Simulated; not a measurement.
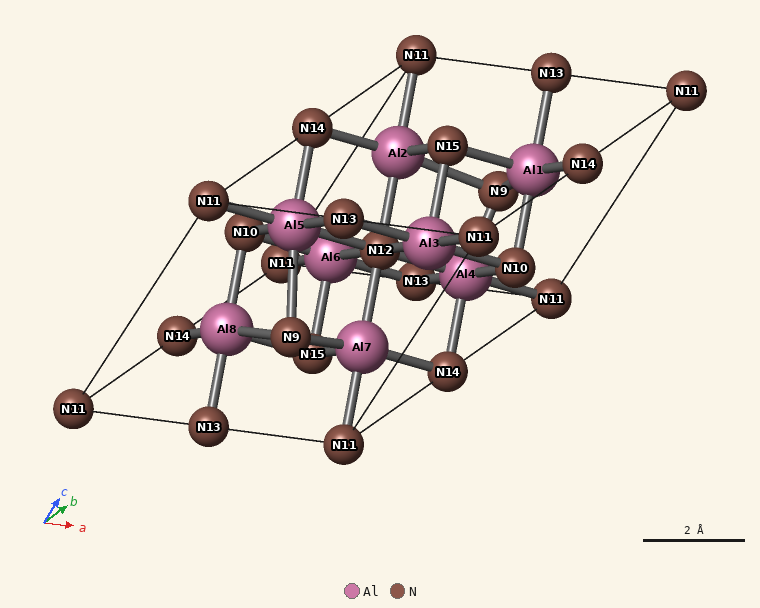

**Figure 1.** The structure as given in the input (ball-and-stick view of the cell of the calculation, seen at an oblique angle; atoms are numbered from 1 in the order of the input). Near neighbours in the crystal (not all of them lie inside the picture): Al has 5 N at 1.79 to 2.28 Å; Al has 6 N at 1.79 to 2.28 Å; N has 6 Al at 1.79 to 2.28 Å.

**Run report: Al8N7 (charge +3), single-point calculation**

Al8N7 (defect cell, 15 atoms in the cell, total charge +3), computed with DFT LDA, scalar-relativistic, plane waves, PAW, no spin polarisation.

The structure derives from a Materials Project entry. Figures and captions count atoms from 1; the log counts them from 0 in places.

The input:
```yaml
crystal:
  lattice:
    - [-4.0109247379, 4.0109247379, 0.0]
    - [-4.0109247379, 0.0, 4.0109247379]
    - [0.0, 4.0109247379, 4.0109247379]
  atoms:
    - { symbol: Al, position: [0.75, 0.75, 0.75] }
    - { symbol: Al, position: [0.25, 0.75, 0.75] }
    - { symbol: Al, position: [0.75, 0.25, 0.75] }
    - { symbol: Al, position: [0.75, 0.75, 0.25] }
    - { symbol: Al, position: [0.25, 0.25, 0.75] }
    - { symbol: Al, position: [0.25, 0.75, 0.25] }
    - { symbol: Al, position: [0.75, 0.25, 0.25] }
    - { symbol: Al, position: [0.25, 0.25, 0.25] }
    - { symbol: "N", position: [0.593664883, 0.968835117, 0.468835117] }
    - { symbol: "N", position: [1.0, 0.5, 0.5] }
    - { symbol: "N", position: [1.0, 1.0, 0.0] }
    - { symbol: "N", position: [0.5, 0.5, 0.5] }
    - { symbol: "N", position: [0.5, 1.0, 0.0] }
    - { symbol: "N", position: [1.0, 0.5, 0.0] }
    - { symbol: "N", position: [0.5, 0.5, 0.0] }
total_charge: 3
basis:
  ecutwfc: 420
kpoints:
  mp_grid: { grid: [4, 4, 4] }
hamiltonian:
  xc: lda
  pseudopotentials: { kind: paw }
scf:
  occupations: { method: gaussian, width: 0.05 }
output:
  forces: true
  stress: true
  eigenvalues: true
  write_density: true
  write_potential: true
  elf: true
  volumetric_format: npy
```

Run on 4 threads of Arm Neoverse N1, 98 GiB of memory available, shared host.

Launch command:
```bash
dft run input.yaml --threads 4 --pin off --max-ram 8192MiB --backend cpu --events-out ev --progress --plain --runs-dir out
```

Output:
```
Engine: dft, aarch64-unknown-linux-gnu
Pseudopotentials: kind: paw
Pseudopotential: Al, paw, valence charge 3, recommended cutoff 420 eV (normal), Al.paw
Pseudopotential: N, paw, valence charge 5, recommended cutoff 420 eV (normal), N.paw
Functional definition: SPW92
  exchange = slater_x
  correlation = pw_c
Crystal: 15 atoms, lattice volume = 129.052 Å³
Basis set: ecut = 420 eV, 2565 PW (Γ)
Bands: 43, of which v1, the nominal top of the filled ones, is band 28 counted from 1 (27 counted from 0)
Symmetry: 2 space group operations
Space group: Cm (ITA 8), of the structure as read, at distance tolerance 5.1e-5 Å
k-points: 24 of 64 (time reversal used)
Non-local potential: Al, projectors of the file, l = 0: 2, l = 1: 2, l = 2: 1
Non-local potential: N, projectors of the file, l = 0: 2, l = 1: 2, l = 2: 1
PAW form: soft (Blöchl's): semilocal exchange-correlation on the pseudo side does not see the compensation charge
PAW frozen core: Al, regenerated for the run's functional, and the local potential with it (the file was generated under x = pbe(κ = 0.804, μ = 0.2195149727645171), c = pbe(β = 0.06672455060314922))
PAW frozen core: N, regenerated for the run's functional, and the local potential with it (the file was generated under x = pbe(κ = 0.804, μ = 0.2195149727645171), c = pbe(β = 0.06672455060314922))
PAW one-centre angular grid: Al, 110 points (default); XC on 64 Gauss nodes
PAW one-centre angular grid: N, 110 points (default); XC on 64 Gauss nodes
Initial density: superposition of atomic densities (neutral atoms scaled as one to the charged cell's electrons: chi_scale 0, normalization atom), corrected by the library's trained network
Initial wavefunctions: pseudopotential atomic-orbital guess
Functional: x = slater, c = lda
SCF iter   1: F=—  HF=-6775.495114 eV  |F-HF|=—  |Δ(HF+E_count)|=         —  Δρ=8.11e-2  dr2=1.70e1  ethr=1.77e-3  ⟨swp⟩=8.0  Hψ=5632  notcnv=0  defer=109
preconditioner: auto → Resta (q_TF=auto, 2.374 Å⁻¹)  ε∞=4.1  [insulator: Δε(μ)=0.156 eV  Ē_g=13.992 eV  σ=0.050 eV  W_gap=0.97  n_scr=26 (ndim 8)  ℏωp=24.5 eV  f_vac=0.000  D(μ)=0.06/eV (n_scr^D=0)  ε∞_Penn≈4.1]
SCF iter   2: F=—  HF=-6771.130381 eV  |F-HF|=—  |Δ(HF+E_count)|=    4.36e0  Δρ=2.20e-2  dr2=1.31e0  ethr=1.77e-3  ⟨swp⟩=3.9  Hψ=2159  notcnv=0  defer=251
preconditioner: auto → Kerker (q_TF=auto, 2.374 Å⁻¹)  [metal: Δε(μ)=0.016 eV  Ē_g=13.272 eV  σ=0.050 eV  W_gap=0.17  n_scr=26 (ndim 8)  ℏωp=24.5 eV  f_vac=0.000  D(μ)=6.19/eV (n_scr^D=58)]
SCF iter   3: F=—  HF=-6770.859383 eV  |F-HF|=—  |Δ(HF+E_count)|=   2.71e-1  Δρ=1.37e-2  dr2=3.49e-1  ethr=1.77e-3  ⟨swp⟩=2.2  Hψ=1214  notcnv=0  defer=248
SCF iter   4: F=—  HF=-6770.747039 eV  |F-HF|=—  |Δ(HF+E_count)|=   1.12e-1  Δρ=3.19e-3  dr2=3.83e-2  ethr=6.24e-4  ⟨swp⟩=2.2  Hψ=1509  notcnv=0  defer=246
SCF iter   5: F=—  HF=-6770.737782 eV  |F-HF|=—  |Δ(HF+E_count)|=   9.26e-3  Δρ=1.04e-3  dr2=2.73e-3  ethr=6.84e-5  ⟨swp⟩=2.9  Hψ=1333  notcnv=0  defer=236
SCF iter   6: F=—  HF=-6770.737286 eV  |F-HF|=—  |Δ(HF+E_count)|=   4.96e-4  Δρ=3.90e-4  dr2=3.72e-4  ethr=4.87e-6  ⟨swp⟩=1.7  Hψ=1077  notcnv=0  defer=236
SCF iter   7: F=—  HF=-6770.737207 eV  |F-HF|=—  |Δ(HF+E_count)|=   7.90e-5  Δρ=7.26e-5  dr2=1.83e-5  ethr=6.65e-7  ⟨swp⟩=2.2  Hψ=1383  notcnv=0  defer=236
SCF iter   8: F=—  HF=-6770.737196 eV  |F-HF|=—  |Δ(HF+E_count)|=   1.15e-5  Δρ=1.75e-5  dr2=8.24e-7  ethr=3.27e-8  ⟨swp⟩=2.3  Hψ=1544  notcnv=0  defer=236
SCF iter   9: F=-6770.737195 eV  HF=-6770.737195 eV  |F-HF|=2.27e-8  |Δ(HF+E_count)|=   2.71e-7  Δρ=3.69e-6  dr2=3.05e-8  ethr=1.79e-10  ⟨swp⟩=21.3  Hψ=9676  notcnv=0
SCF 1 converged in 9 iterations: F = -6770.737195 eV  dr2 = 3.05e-8
  greatest PAW one-centre occupation: 0.796 electrons in one spin orbital (limit 2), on the N atom at site 8 (counted from 0), in its partial waves of l = 0
SCF converged after 9 iterations
Free energy (F): -6770.737195 eV
Harris-Foulkes:  -6770.737195 eV  (|F-HF|=2.27e-8)
Internal energy: -6770.729267 eV  (E = F + TS)
E sigma→0 (E₀):  -6770.733231 eV
Entropy (-TS):   -0.007928 eV (-0.529 meV/atom)
Fermi energy:    10.093962 eV
--- Per-component energies (eV) ---
  E_band       = 233.152342
  E_kinetic    = 1111.026384
  E_local      = -1362.896519  (includes V_loc(G=0)·N_el)
  E_nonlocal   = 399.022732
  E_hartree    = 505.938946
  E_xc         = -722.725395
  E_vxc        = -756.163220  (∫ρ·V_xc dr)
  E_paw        = -4370.271402  (= ΣΔE_a)
  E_vpaw       = -169.714394  (= ΣTr[D̂ρ^β])
  E_aug_tail   = 0.000612  (compensation charges beyond the density's cutoff)
  E_ewald      = -2331.830666
  E_core_change = 1.006041  (= ΣΔE_core)
  E_smearing   = -0.007928  (= −TS)
  E_closure    = 0.000000  (closes the sum)
  E_deformation_potential = 64.170130  (in the stress; not in F)
  Σ components = -6770.737195   (vs F -6770.737195, Δ=0.00e0)
--- Forces (eV/Å), atoms counted from 1 ---
  atom   1  Al     2.75559834     1.79031898     0.14094742
  atom   2  Al     0.24790034     2.80330977    -0.16476131
  atom   3  Al    -0.08635833     0.08635833     2.64641631
  atom   4  Al     0.05505299    -0.05505299    -2.01125652
  atom   5  Al    -0.17646558     0.17646558     0.27928354
  atom   6  Al    -0.01428207     0.01428207    -2.65662092
  atom   7  Al    -1.79031898    -2.75559834     0.14094742
  atom   8  Al    -2.80330977    -0.24790034    -0.16476131
  atom   9  N      2.61767422    -2.61767422     4.06714941
  atom  10  N      0.09680366     1.13969357    -1.34319017
  atom  11  N     -1.13969357    -0.09680366    -1.34319017
  atom  12  N      0.08713009    -0.02999210     0.19323610
  atom  13  N      0.02999210    -0.08713009     0.19323610
  atom  14  N      0.02920998    -0.02920998    -0.02208468
  atom  15  N      0.09104523    -0.09104523     0.04465838
  max |Σ_I F_I| component: 2.14e-5 eV/Å
--- Stress (GPa, compression-positive) ---
       33.085930       1.712951      -0.566247
        1.712951      33.085930       0.566247
       -0.566248       0.566248      34.428455
  P = ⅓ Tr σ = 33.5334 GPa (335.334 kbar)
--- Band table (eV; the first three rows and the last of 24) ---
  k-point 0: bands = ["-6.5326", "-3.6636", "-3.5158", "-3.4355", "-2.7910", "-2.5308", "-2.5282", "2.5432", "2.7566", "2.7608", "2.8525", "3.7029", "3.7155", "3.7938", "6.7296", "7.6266", "7.8316", "7.9492", "8.4021", "8.4466", "8.5548", "9.3823", "9.4300", "9.4565", "9.6090", "9.6148", "10.2540", "10.3126", "10.4204", "15.0497", "15.8771", "15.9968", "16.0843", "16.3610", "16.3816", "16.9206", "16.9688", "16.9882", "17.1803", "17.3532", "17.3932", "18.1718", "21.1586"]
  k-point 1: bands = ["-6.2299", "-4.2007", "-3.5681", "-3.3335", "-2.9040", "-2.8133", "-2.6104", "2.8335", "3.0750", "3.2939", "3.4939", "3.8400", "4.1551", "4.5014", "6.7472", "6.9918", "7.1906", "7.9256", "8.1519", "8.4014", "8.4895", "8.6177", "8.7636", "9.0239", "9.3651", "9.4595", "9.6531", "10.1796", "10.2739", "14.4834", "15.3133", "15.9440", "16.4431", "16.5403", "16.9609", "17.4234", "17.7766", "17.9749", "18.2077", "18.2988", "18.4269", "18.8788", "20.3464"]
  k-point 2: bands = ["-5.5124", "-5.2029", "-3.4766", "-3.1607", "-3.1184", "-2.9740", "-2.7948", "2.8233", "3.6930", "3.9711", "4.0730", "4.5957", "4.7834", "5.4276", "6.1812", "6.6782", "6.7954", "6.9079", "6.9517", "7.3502", "8.3853", "8.6618", "8.6817", "8.6995", "9.1595", "9.6005", "10.0110", "10.0946", "10.1125", "12.5980", "15.3120", "15.8290", "17.2415", "17.4666", "17.7343", "17.8911", "17.9232", "18.0786", "18.2732", "18.9292", "20.0707", "20.3923", "20.6188"]
  k-point 23: bands = ["-5.5760", "-5.1328", "-3.1908", "-3.1589", "-3.1458", "-3.1088", "-2.9646", "2.8304", "3.9266", "3.9578", "4.0613", "4.6388", "4.6573", "5.2791", "6.4250", "6.7697", "6.7756", "6.9170", "6.9318", "7.0613", "8.3859", "8.4536", "8.7774", "8.9017", "9.3959", "9.4089", "9.8152", "10.0022", "10.1812", "12.6266", "15.6135", "15.8410", "16.7119", "17.5029", "17.6982", "17.8563", "17.9220", "18.0127", "18.0612", "20.0555", "20.3791", "20.4404", "20.6960"]
```

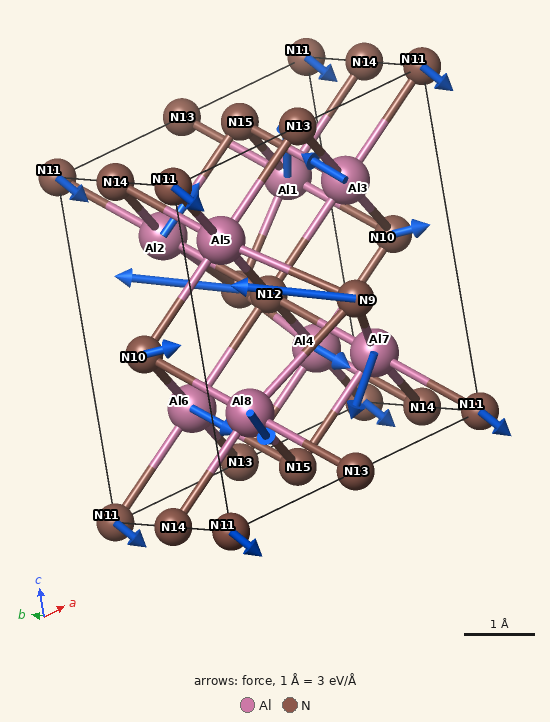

**Figure 2.** Forces on the atoms as blue arrows (ball-and-stick view of the cell of the calculation, seen at an oblique angle; atoms are numbered from 1 in the order of the input); the smallest are left out. The largest act on N9 (5.50 eV/Å); Al1, Al7 (3.29 eV/Å); Al2, Al8 (2.82 eV/Å); Al6 (2.66 eV/Å), among others. The geometry is not a stationary point of this energy.

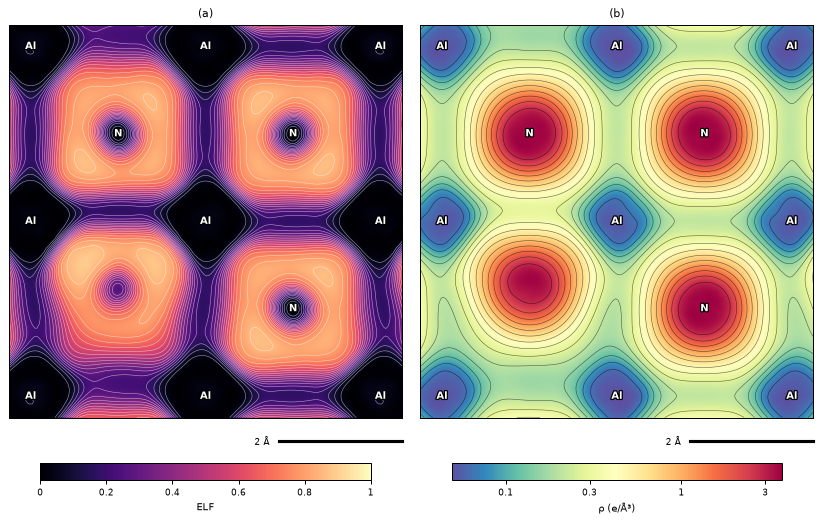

**Figure 3.** (a) ELF; (b) valence pseudo-density on the (110) plane of the calculation cell. Atoms in the plane: Al and N. Al–N (2.01 Å): ρ is about 0.5 e/Å³ halfway; the ELF is about 0.75 at the midpoint. Away from the nuclei the density in this plane falls to 0.16 e/Å³ at its lowest. In a PAW calculation such maps are meaningful between the atoms, not at the nuclei.

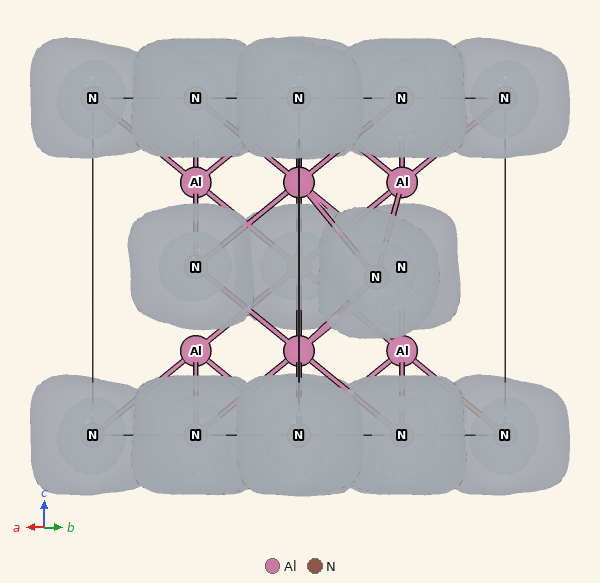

**Figure 4.** Isosurface of the electron localisation function at 0.75 (grey), seen along [110]. Core shells and regions of very low density are left out. Sticks mark near contacts. The outline is the calculation cell. Profiles from the grid: Al–N (1.79 Å): the ELF is about 0.85 at the midpoint. Al–N (2.01 Å): the ELF is about 0.75 at the midpoint.

Key numbers:

```json
{"quantity": "outcome", "value": "converged"}
{"quantity": "electrons treated", "value": "56"}
{"quantity": "free energy", "value": "−6770.7372 eV"}
{"quantity": "Fermi energy", "value": "10.094 eV"}
{"quantity": "gap on the k-point mesh", "value": "none (metallic)"}
{"quantity": "pressure", "value": "33.53 GPa"}
{"quantity": "largest force (length of the vector)", "value": "5.500 eV/Å"}
{"quantity": "wall time", "value": "8.7 s (CPU time 32 s)"}
{"quantity": "peak memory", "value": "0.45 GiB"}
```
